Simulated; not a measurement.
# The complex V_S-Al_Cd in CdS (F-43m) at charge +1

One charge state (+1) of a complex in CdS (F-43m), run in a cell of 54 host atoms with 1 site emptied and Al put on another atom's site.

Calculated with an electronic-structure code; plane-wave PAW DFT, r2SCAN; relaxation and single points of a defect supercell at fixed charge in a uniform background.

## Step 1: The structure

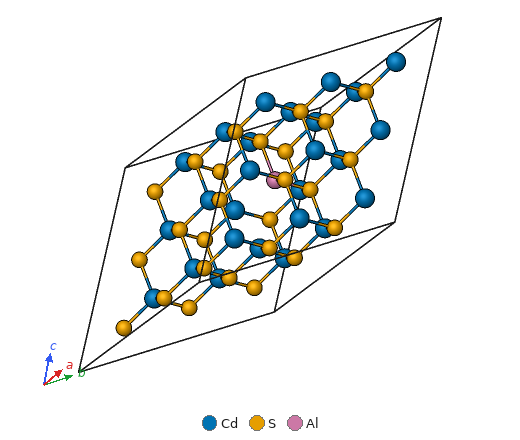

The cell as given, from a free direction (cadmium blue, sulfur orange, aluminium pink).

The cell holds 53 atoms: 26 Cd, 26 S and 1 Al. Cell: a = 12.471 Å, b = 12.471 Å, c = 12.471 Å, α = 60.0°, β = 60.0°, γ = 60.0°. It derives from CdS (space group F-43m). Nearest the centre at fractional (0.292, 0.625, 0.625): Al34 at 1.27 Å, Cd28 at 3.20 Å, Cd16 at 3.20 Å, Cd32 at 3.20 Å, S15 at 3.20 Å, S11 at 3.20 Å, S27 at 3.20 Å, S21 at 4.35 Å. The cell carries charge +1.

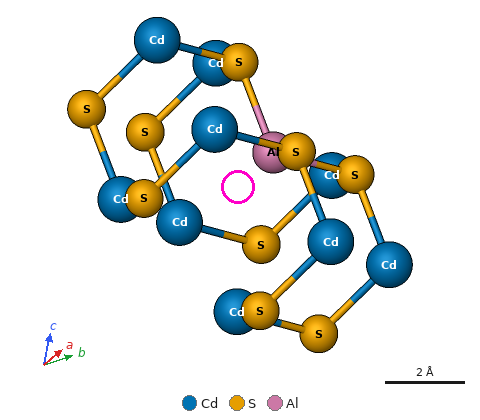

The atoms within 5 Å of the centre. A ring marks the centre wherever it is empty.

The host's dielectric constants go in as inputs: 6.49 for the electrons alone, 10.34 with the ions, computed on the host (DFPT, PBEsol, on the r2SCAN cell), and a cell off the functional's own equilibrium shifts the ionic part.

The cell's shortest repeat is 12.5 Å.

The run is spin-polarised, with the moment locked to 2 μB.

## Step 2: Relaxation, r2SCAN

Each atom starts 0.05 Å or so off its site in a random direction: a symmetric start keeps its symmetry, and would miss off-centre moves and Jahn–Teller distortions. Forces are taken at one point at (¼, ¼, ¼). The cell holds 1 electron fewer than the neutral one, with a uniform background that keeps it neutral on the whole. The moment is locked at 2 μB to get this spin state; other moments, where tried, are runs of their own.

File qp1_M2.relax/input.yaml:

```yaml
crystal:
  lattice:
    - [0.0, 8.81802968, 8.81802968]
    - [8.81802968, 0.0, 8.81802968]
    - [8.81802968, 8.81802968, 0.0]
  atoms:
    - { symbol: Cd, position: [0.0, 0.0, 0.0] }
    - { symbol: S, position: [0.25, 0.25, 0.25] }
    - { symbol: Cd, position: [0.0, 0.0, 0.33333333] }
    - { symbol: S, position: [0.25, 0.25, 0.58333333] }
    - { symbol: Cd, position: [0.0, 0.0, 0.66666667] }
    - { symbol: S, position: [0.25, 0.25, 0.91666667] }
    - { symbol: Cd, position: [0.0, 0.33333333, 0.0] }
    - { symbol: S, position: [0.25, 0.58333333, 0.25] }
    - { symbol: Cd, position: [0.0, 0.33333333, 0.33333333] }
    - { symbol: Cd, position: [0.0, 0.33333333, 0.66666667] }
    - { symbol: S, position: [0.25, 0.58333333, 0.91666667] }
    - { symbol: Cd, position: [0.0, 0.66666667, 0.0] }
    - { symbol: S, position: [0.25, 0.91666667, 0.25] }
    - { symbol: Cd, position: [0.0, 0.66666667, 0.33333333] }
    - { symbol: S, position: [0.25, 0.91666667, 0.58333333] }
    - { symbol: Cd, position: [0.0, 0.66666667, 0.66666667] }
    - { symbol: S, position: [0.25, 0.91666667, 0.91666667] }
    - { symbol: Cd, position: [0.33333333, 0.0, 0.0] }
    - { symbol: S, position: [0.58333333, 0.25, 0.25] }
    - { symbol: Cd, position: [0.33333333, 0.0, 0.33333333] }
    - { symbol: S, position: [0.58333333, 0.25, 0.58333333] }
    - { symbol: Cd, position: [0.33333333, 0.0, 0.66666667] }
    - { symbol: S, position: [0.58333333, 0.25, 0.91666667] }
    - { symbol: Cd, position: [0.33333333, 0.33333333, 0.0] }
    - { symbol: S, position: [0.58333333, 0.58333333, 0.25] }
    - { symbol: Cd, position: [0.33333333, 0.33333333, 0.33333333] }
    - { symbol: S, position: [0.58333333, 0.58333333, 0.58333333] }
    - { symbol: Cd, position: [0.33333333, 0.33333333, 0.66666667] }
    - { symbol: S, position: [0.58333333, 0.58333333, 0.91666667] }
    - { symbol: Cd, position: [0.33333333, 0.66666667, 0.0] }
    - { symbol: S, position: [0.58333333, 0.91666667, 0.25] }
    - { symbol: Cd, position: [0.33333333, 0.66666667, 0.33333333] }
    - { symbol: S, position: [0.58333333, 0.91666667, 0.58333333] }
    - { symbol: Al, position: [0.33333333, 0.66666667, 0.66666667] }
    - { symbol: S, position: [0.58333333, 0.91666667, 0.91666667] }
    - { symbol: Cd, position: [0.66666667, 0.0, 0.0] }
    - { symbol: S, position: [0.91666667, 0.25, 0.25] }
    - { symbol: Cd, position: [0.66666667, 0.0, 0.33333333] }
    - { symbol: S, position: [0.91666667, 0.25, 0.58333333] }
    - { symbol: Cd, position: [0.66666667, 0.0, 0.66666667] }
    - { symbol: S, position: [0.91666667, 0.25, 0.91666667] }
    - { symbol: Cd, position: [0.66666667, 0.33333333, 0.0] }
    - { symbol: S, position: [0.91666667, 0.58333333, 0.25] }
    - { symbol: Cd, position: [0.66666667, 0.33333333, 0.33333333] }
    - { symbol: S, position: [0.91666667, 0.58333333, 0.58333333] }
    - { symbol: Cd, position: [0.66666667, 0.33333333, 0.66666667] }
    - { symbol: S, position: [0.91666667, 0.58333333, 0.91666667] }
    - { symbol: Cd, position: [0.66666667, 0.66666667, 0.0] }
    - { symbol: S, position: [0.91666667, 0.91666667, 0.25] }
    - { symbol: Cd, position: [0.66666667, 0.66666667, 0.33333333] }
    - { symbol: S, position: [0.91666667, 0.91666667, 0.58333333] }
    - { symbol: Cd, position: [0.66666667, 0.66666667, 0.66666667] }
    - { symbol: S, position: [0.91666667, 0.91666667, 0.91666667] }
  host:
    repeats: [3, 3, 3]
    atoms:
      - { symbol: Cd, position: [0.0, 0.0, 0.0] }
      - { symbol: S, position: [0.75, 0.75, 0.75] }
total_charge: 1
basis:
  ecutwfc: 500
  xc_grid: 2
hamiltonian:
  xc: r2scan
  pseudopotentials: { kind: paw, paw: { folder: soft_1 } }
kpoints:
  mp_grid: { grid: [1, 1, 1], shift: [0.25, 0.25, 0.25] }
magnetization:
  spin_polarized: true
  initial_magnetization: 2
  spin_locking: { lock_magnetization: hard }
scf:
  occupations: { method: fixed }
  max_iter: 100
output:
  forces: true
  charged_corrections:
    epsilon: 6.49
    static_epsilon: 10.34
    defect_position: [0.291667, 0.625, 0.625]
relax:
  f_tol: 0.02
  max_steps: 80
  random_displacement: { amplitude: 0.05, seed: 8424 }
checkpoint:
  write: "../qp1_M2.relax.run"
  compress: false
  write_wavefunctions: true
  write_every: 100000
```

Started as:

```bash
$ dft run input.yaml --threads 32 --pin off --max-ram 56524MiB --backend cuda --events-out ev --progress --plain --runs-dir out --max-vram 78GiB
```

The log of the run:

```text
Warning: This run holds its total moment fixed (magnetization.spin_locking.lock_magnetization: hard) and mixes its density by anderson or broyden (scf.mixing.algorithm, typed or taken by auto). Slabs  [...]
Engine: dft, aarch64-unknown-linux-gnu
[...]
Pseudopotential: Cd, paw, valence charge 20, recommended cutoff 500 eV (meta_gga), soft_1/Cd.paw
Pseudopotential: S, paw, valence charge 6, recommended cutoff 500 eV (meta_gga), soft_1/S.paw
Pseudopotential: Al, paw, valence charge 3, recommended cutoff 500 eV (meta_gga), soft_1/Al.paw
Functional definition: r2SCAN
[...]
Crystal: 53 atoms, lattice volume = 1371.338 Å³
Basis set: ecut = 500 eV, 34717 PW (Γ), exchange–correlation on 192×192×192 points (8 copies of the dense FFT grid, shifted against one another)
[...]
SCF iter   1: F=—  HF=-239110.898490 eV  |F-HF|=—  |Δ(HF+E_count)|=         —  Δρ=1.88e-2 (↑1.64e-2 ↓1.88e-2)  dr2=1.48e1  dr2_τ=9.10e-2  dr2_m=7.10e-2  M=2.000 μB ∫|m|=2.000 μB  β_m=1.20  ethr=2.19e- [...]
[...]
spin=Collinear: Resta preconditioning applied to the charge; magnetization (m = ρ↑ − ρ↓) channel mixes plain (no charge-response kernel on spin).
SCF iter   2: F=—  HF=-239109.829480 eV  |F-HF|=—  |Δ(HF+E_count)|=    1.07e0  Δρ=1.16e-2 (↑1.16e-2 ↓1.14e-2)  dr2=6.25e0  dr2_τ=1.01e-1  dr2_m=5.01e-3  M=2.000 μB ∫|m|=2.090 μB  β_m=1.20  ethr=2.19e- [...]
[...]
SCF 1 converged in 12 iterations: F = -239110.200808 eV  dr2 = 1.13e-6
[...]
SCF 2 converged in 9 iterations: F = -239111.211010 eV  dr2 = 7.28e-6
[...]
SCF 9 converged in 9 iterations: F = -239111.425621 eV  dr2 = 7.71e-8
[...]
SCF 11 converged in 2 iterations: F = -239111.425997 eV  dr2 = 1.20e-8
[...]
--- Relaxed structure (10 steps of the walk, 9 accepted, 0 SCFs on fresh bases) ---
[...]
```

Wall time 17 s (1 × NVIDIA GB200 with 32 threads of Arm Neoverse V2, shared host); peak memory 3.1 GiB; 57 s of CPU time.

The steps of the relaxation:

| step | energy less that of the first step (eV) | largest force component (eV/Å) |
| --- | --- | --- |
| 1 | 0.0000 | 1.0150 |
| 2 | -1.0102 | 0.5265 |
| 3 | -1.1425 | 0.1378 |
| 4 | -1.1624 | 0.0580 |
| 5 | -1.1805 | 0.0463 |
| 6 | -1.2134 | 0.1052 |
| 7 | -1.2208 | 0.1207 |
| 8 | -1.2205 | 0.0977 |
| 9 | -1.2248 | 0.0297 |
| 10 | -1.2252 | 0.0029 |

Relaxation step 8 was tried and not accepted.

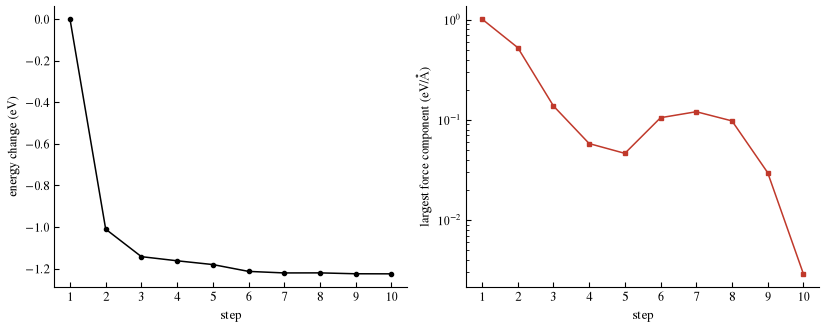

Energy and largest force along the relaxation.

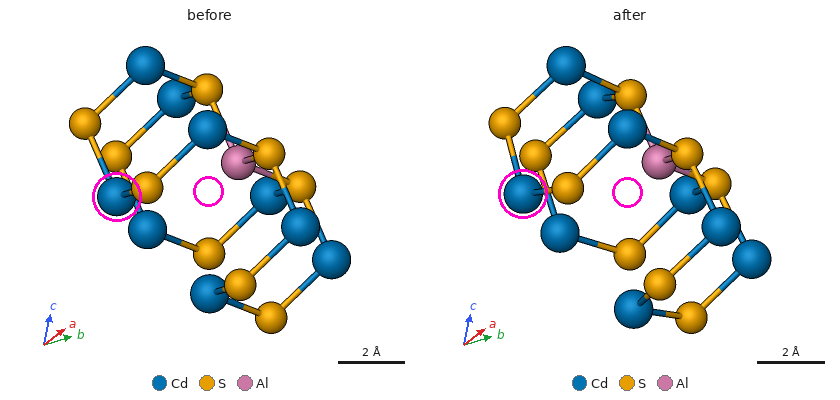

Before and after: the atoms that start within 5 Å of the centre. Cd28, which moves most, is ringed if it is among them. A ring with no atom in it marks the empty centre.

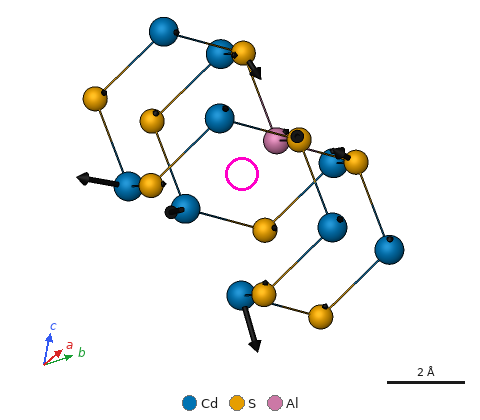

Displacements in the relaxation from the typed sites near the centre, exaggerated, the mean shift taken out; the longest in the cell stands for 0.47 Å. A ring marks the centre wherever it is empty.

The atoms that moved most (Å, from the sites as typed, ahead of the random displacement, the mean shift of all atoms taken out):

| atom | dx | dy | dz | length |
| --- | --- | --- | --- | --- |
| Cd28 | -0.289 | 0.240 | -0.289 | 0.474 |
| Cd32 | -0.288 | -0.288 | 0.240 | 0.473 |
| Cd16 | 0.240 | -0.288 | -0.288 | 0.473 |
| S11 | -0.108 | -0.108 | 0.170 | 0.229 |
| S27 | 0.170 | -0.108 | -0.108 | 0.229 |
| S15 | -0.108 | 0.169 | -0.108 | 0.228 |
| S4 | -0.053 | -0.046 | -0.053 | 0.088 |
| S8 | -0.053 | -0.052 | -0.046 | 0.087 |

The largest force component ends at 0.0029 eV/Å, within the tolerance of 0.02 eV/Å. The energy fell by 1.23 eV, counted from the randomly displaced start.

The atoms nearest to the centre after the run:

| atom | distance (Å) |
| --- | --- |
| Al34 | 1.337 |
| S27 | 3.021 |
| S11 | 3.022 |
| S15 | 3.025 |
| Cd28 | 3.652 |
| Cd32 | 3.654 |
| Cd16 | 3.654 |
| S21 | 4.318 |
| S6 | 4.319 |
| S25 | 4.320 |
| S47 | 4.321 |
| S13 | 4.322 |
| S51 | 4.323 |
| Cd46 | 4.326 |
| Cd24 | 4.327 |
| Cd50 | 4.328 |

## Step 3: Single point on the relaxed structure

The relaxed structure is kept and the sampling changed to a 2×2×2 shifted mesh. This run also reports how far each state near the gap is spread, and the spin density at the nuclei.

The sampling is now a 2×2×2 shifted mesh.

File qp1_M2.point/input.yaml:

```yaml
crystal:
  checkpoint: "../qp1_M2.relax.run"
  host: checkpoint
total_charge: 1
basis:
  ecutwfc: 500
  xc_grid: 2
hamiltonian:
  xc: r2scan
  pseudopotentials: { kind: paw, paw: { folder: soft_1 } }
kpoints:
  mp_grid: { grid: [2, 2, 2], shift: [0.5, 0.5, 0.5] }
magnetization:
  spin_polarized: true
  initial_magnetization: 2
  spin_locking: { lock_magnetization: hard }
scf:
  occupations: { method: fermi_dirac, width: 0.01 }
  max_iter: 100
output:
  forces: true
  eigenvalues: true
  charged_corrections:
    epsilon: 6.49
    static_epsilon: 10.34
    defect_position: [0.291667, 0.625, 0.625]
  eigenstates: { localisation: true }
  populations: true
  efg: {}
checkpoint:
  read: "../qp1_M2.relax.run"
  write: "../qp1_M2.point.run"
  compress: false
  write_wavefunctions: false
  write_every: 100000
```

The log of the run:

```text
[...]
crystal.checkpoint: the structure is that of <dir>, a `relax` run, at its step 10: its result, under r2scan at a charge of 1 e; 53 atoms read, 0 with a starting moment; crystal.structure_sha256 for th [...]
Cd: output.efg is read without spin–orbit coupling, which moves field gradients at and beside such atoms by some per cent and up to a factor of two; PAW files take it under magnetization.noncollinear  [...]
[...]
Crystal: 53 atoms, lattice volume = 1371.338 Å³
Basis set: ecut = 500 eV, 34717 PW (Γ), exchange–correlation on 192×192×192 points (8 copies of the dense FFT grid, shifted against one another)
Bands: 408, of which v1, the nominal top of the filled ones, is band 339 counted from 1 (338 counted from 0)
[...]
k-points: 4 of 8 (time reversal used)
[...]
SCF 1 converged in 11 iterations: F = -239112.510407 eV  dr2 = 2.21e-8
[...]
SCF converged after 11 iterations
[...]
--- Löwdin populations: 53 sites ---
[...]
spilling = 0.007019 (of n_electrons = 678.000000)
[...]
```

Elapsed: 11 s, on 1 × NVIDIA GB200 with 32 threads; peak memory 3.8 GiB.

Under r2SCAN at a 2×2×2 shifted mesh the largest force component on this structure is 0.07 eV/Å.

States next to the filling edge at the first k-point, on the run's own zero (eigenstates.tsv). The participation number counts the atoms that a state is spread over, of 53; bands count from 0.

| spin | band | energy (eV) | occupation | participation | largest share on | share |
| --- | --- | --- | --- | --- | --- | --- |
| down | 332 | 5.483 | 1.00 | 30.9 | S19 | 0.05 |
| down | 333 | 5.531 | 1.00 | 28.5 | S37 | 0.08 |
| down | 334 | 5.583 | 1.00 | 33.5 | S37 | 0.06 |
| down | 335 | 5.583 | 1.00 | 33.5 | S37 | 0.06 |
| down | 336 | 5.929 | 1.00 | 31.1 | S19 | 0.06 |
| down | 337 | 5.929 | 1.00 | 31.1 | S41 | 0.06 |
| down | 338 | 7.772 | 0.00 | 35.0 | Al34 | 0.09 |
| down | 339 | 8.645 | 0.00 | 17.7 | Al34 | 0.16 |
| down | 340 | 9.058 | 0.00 | 37.6 | Al34 | 0.09 |
| down | 341 | 9.424 | 0.00 | 27.0 | Cd28 | 0.12 |
| down | 342 | 9.424 | 0.00 | 27.0 | Cd16 | 0.12 |
| up | 334 | 5.563 | 1.00 | 33.3 | S37 | 0.06 |
| up | 335 | 5.563 | 1.00 | 33.3 | S37 | 0.06 |
| up | 336 | 5.910 | 1.00 | 30.8 | S49 | 0.06 |
| up | 337 | 5.910 | 1.00 | 30.8 | S41 | 0.06 |
| up | 338 | 6.964 | 1.00 | 5.0 | Al34 | 0.42 |
| up | 339 | 8.096 | 1.00 | 39.7 | Al34 | 0.09 |
| up | 340 | 8.857 | 0.00 | 25.7 | Cd16 | 0.09 |
| up | 341 | 9.289 | 0.00 | 39.3 | Al34 | 0.04 |
| up | 342 | 9.352 | 0.00 | 24.5 | Cd16 | 0.11 |
| up | 343 | 9.352 | 0.00 | 24.5 | Cd28 | 0.14 |
| up | 344 | 9.576 | 0.00 | 37.2 | S35 | 0.06 |

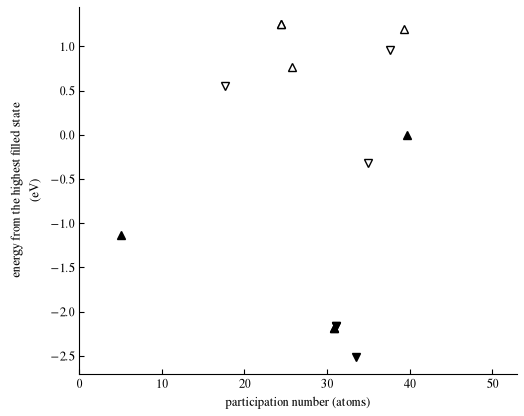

States next to the filling edge at the first k-point: energy against spread. Filled marks are occupied, open marks empty; triangles up and down are the spins.

Under r2SCAN at the first k-point of a 2×2×2 shifted mesh, the highest filled state is spin up, spread over 40 of 53 atoms, and the lowest empty one, 0.32 eV below it, is spin down, spread over 35 of 53 atoms.

The largest moments in the atoms' spheres: Al34 0.15, S15 0.04, S27 0.04, S11 0.04, S4 0.02, S45 0.02 μB.

Contact couplings A = (2/3) μ0 ge μB gN μN ρs / (2S h), for each element's most abundant magnetic isotope:

| atom | isotope | distance from the centre (Å) | contact spin density (e/Å³) | A (MHz) |
| --- | --- | --- | --- | --- |
| Al34 | 27Al | 1.34 | 5.18 | 447.5 |
| Cd16 | 111Cd | 3.65 | 3.51 | -247.9 |
| Cd32 | 111Cd | 3.65 | 3.51 | -247.8 |
| Cd28 | 111Cd | 3.65 | 3.51 | -247.6 |
| Cd52 | 111Cd | 5.23 | 2.35 | -165.5 |
| Cd30 | 111Cd | 5.23 | 2.35 | -165.5 |
| Cd22 | 111Cd | 5.23 | 2.34 | -165.2 |
| Cd48 | 111Cd | 6.67 | 2.05 | -144.4 |
| Cd18 | 111Cd | 6.67 | 2.04 | -144.3 |
| Cd40 | 111Cd | 6.67 | 2.04 | -144.3 |

From the caveats of place-levels on the r2SCAN run of this state at a 2×2×2 shifted mesh, each cut to its opening words:

- charge +1 (2 μB): its moments are held at its close (magnetization.spin_locking), by a field of 0.436 eV a Bohr magneton, and its energy and levels are of the state that this [...]
- charge +1 (2 μB): flagged: stability check not made

## Step 4: What came out

| Quantity | Value |
| --- | --- |
| charge | +1 |
| total moment | 2.00 μB, locked in the input |
| energy over the lowest state of this charge, uncorrected | 1.48 eV |
| energy gained in the first finished relaxation of this state as set up | 1.23 eV, from the randomly displaced start |
| largest displacement from the ideal sites | 0.47 Å |
| atoms nearest to the centre | Al 1.34, S 3.02, S 3.02, S 3.02, Cd 3.65, Cd 3.65, Cd 3.65 Å |
| correction by place-levels, image charge and alignment (r2SCAN) | -0.08 eV |
| highest filled state at the first k-point | spin up, spread over 40 of 53 atoms |
| lowest empty state at the first k-point | 0.32 eV below it, spin down, spread over 35 of 53 atoms |
| largest contact hyperfine coupling | 448 MHz (27Al, Al34) |

At charge +1 the cell relaxes by 1.23 eV from its start (a figure that depends in part on that start) in its first finished relaxation; after the last one (r2SCAN) atoms stand up to 0.47 Å from the ideal sites; at the first k-point the highest filled state is spread over 40 of 53 atoms and the lowest empty one lies 0.32 eV below it. place-levels (r2SCAN) holds charge +1 at 0 μB (lowest) and 2 μB (1.50 eV over the lowest), and puts (+2/+1) at 0.55 eV (no change of the lowest state) and (+1/0) at 1.75 eV (no change of the lowest state) above the valence top, with a gap of 1.54 eV. Another run of this charge, with another spin or start, lies 1.48 eV lower under r2SCAN at a 2×2×2 shifted mesh, so this is not the ground state. The energy fell by 1.225 eV from the randomly displaced start; against the sites as typed, Cd28 ends farthest off, by 0.47 Å, once the mean shift is taken out. What this leaves open: r2SCAN makes the gap too small and tends to spread out bound carriers; spin–orbit coupling, which can matter with heavy atoms, is left out.

[Logs are printed without paths, hosts, clocks, repeated set-up lines and the standing remarks that a program may print on its own settings, such as how far it seeks lower states.]

[Hosts, paths, dates, database ids (printed as entryN), source tags and the programs' standing remarks are cut or masked in the printed files.]

[A defect's name tells the site on which it was built; relaxed atoms can leave that site.]

[For some hosts the program warned that the k-mesh of the response run may be too coarse for force constants and the static dielectric constant; such warnings are not shown here.]
